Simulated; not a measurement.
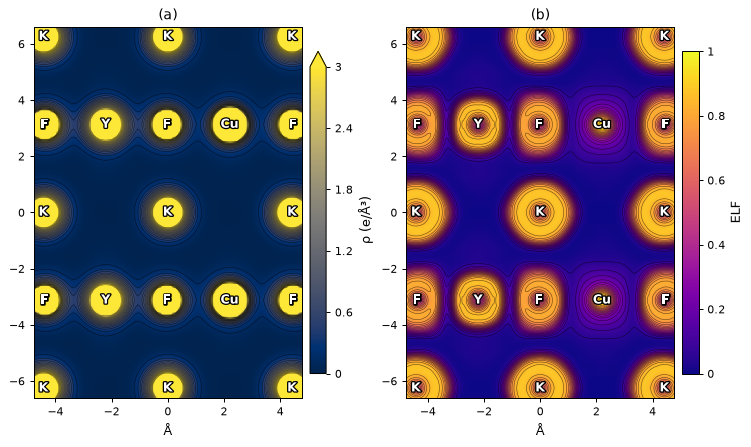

The picture shows: K2YCuF6. (a) valence electron density; (b) ELF on the (101) plane of the conventional cell.

Space group Fm-3m; a structure from a database of computed crystals, not necessarily the ambient phase; computed pressure about −6 GPa in this cell; computed without spin polarisation.

The calculation used an electronic-structure code, DFT LDA, plane waves, PAW.

Core electrons are frozen (PAW), and the valence fields are smoothed inside the atomic spheres.

```cif
data_structure
_symmetry_space_group_name_H-M 'P 1'
_symmetry_Int_Tables_number 1
_cell_length_a 8.8481
_cell_length_b 8.8481
_cell_length_c 8.8481
_cell_angle_alpha 90.000
_cell_angle_beta 90.000
_cell_angle_gamma 90.000
_cell_volume 692.71
loop_
_atom_site_label
_atom_site_type_symbol
_atom_site_fract_x
_atom_site_fract_y
_atom_site_fract_z
_atom_site_occupancy
K1 K 0.75000 0.25000 0.25000 1
K2 K 0.25000 0.75000 0.25000 1
K3 K 0.25000 0.25000 0.75000 1
K4 K 0.75000 0.75000 0.75000 1
K5 K 0.25000 0.25000 0.25000 1
K6 K 0.75000 0.75000 0.25000 1
K7 K 0.75000 0.25000 0.75000 1
K8 K 0.25000 0.75000 0.75000 1
Y1 Y 0.50000 0.00000 0.00000 1
Y2 Y 0.00000 0.50000 0.00000 1
Y3 Y 0.00000 0.00000 0.50000 1
Y4 Y 0.50000 0.50000 0.50000 1
Cu1 Cu 0.00000 0.00000 0.00000 1
Cu2 Cu 0.50000 0.50000 0.00000 1
Cu3 Cu 0.50000 0.00000 0.50000 1
Cu4 Cu 0.00000 0.50000 0.50000 1
F1 F 0.25398 0.00000 0.00000 1
F2 F 0.75398 0.50000 0.00000 1
F3 F 0.75398 0.00000 0.50000 1
F4 F 0.25398 0.50000 0.50000 1
F5 F 0.00000 0.00000 0.25398 1
F6 F 0.50000 0.50000 0.25398 1
F7 F 0.50000 0.00000 0.75398 1
F8 F 0.00000 0.50000 0.75398 1
F9 F 0.74602 0.00000 0.00000 1
F10 F 0.24602 0.50000 0.00000 1
F11 F 0.24602 0.00000 0.50000 1
F12 F 0.74602 0.50000 0.50000 1
F13 F 0.00000 0.25398 0.00000 1
F14 F 0.50000 0.75398 0.00000 1
F15 F 0.50000 0.25398 0.50000 1
F16 F 0.00000 0.75398 0.50000 1
F17 F 0.50000 0.24602 0.00000 1
F18 F 0.00000 0.74602 0.00000 1
F19 F 0.00000 0.24602 0.50000 1
F20 F 0.50000 0.74602 0.50000 1
F21 F 0.50000 0.00000 0.24602 1
F22 F 0.00000 0.50000 0.24602 1
F23 F 0.00000 0.00000 0.74602 1
F24 F 0.50000 0.50000 0.74602 1
```

Describe what can be read from this map.

Answer. The section cuts through K, Y, Cu and F sites.
Y–F (2.18 Å): the density is about 0.5 e/Å³ at the midpoint; the ELF peaks at about 0.80 in the valence shell of F, 0.6 Å from its nucleus, and drops to about 0.15 between the two atoms (a largely ionic contact).
Cu–F (2.25 Å): ρ at the midpoint is about 0.28 e/Å³; the ELF is about 0.05 at the midpoint: no localised pair shows between them.
K–F (3.13 Å): ρ at the midpoint is about 0.04 e/Å³; the ELF is about 0 at the midpoint (a largely ionic contact).
Between the atoms the lowest density in this plane is 0.004 e/Å³.
The features right at K, Y and Cu lie inside the PAW spheres, where the map follows smoothed inner orbitals and isn't to be read closely.

Does the calculation make it a metal, or give it a gap?

Answer. It is gapped, with a Kohn–Sham gap of 0.48 eV on the k-point mesh, an upper bound to the gap of this method.

The run behind this (10 atoms in its input) needed 9.2 s (wall time) on one thread of Arm Neoverse V2. The host was shared, and the program was a development build.
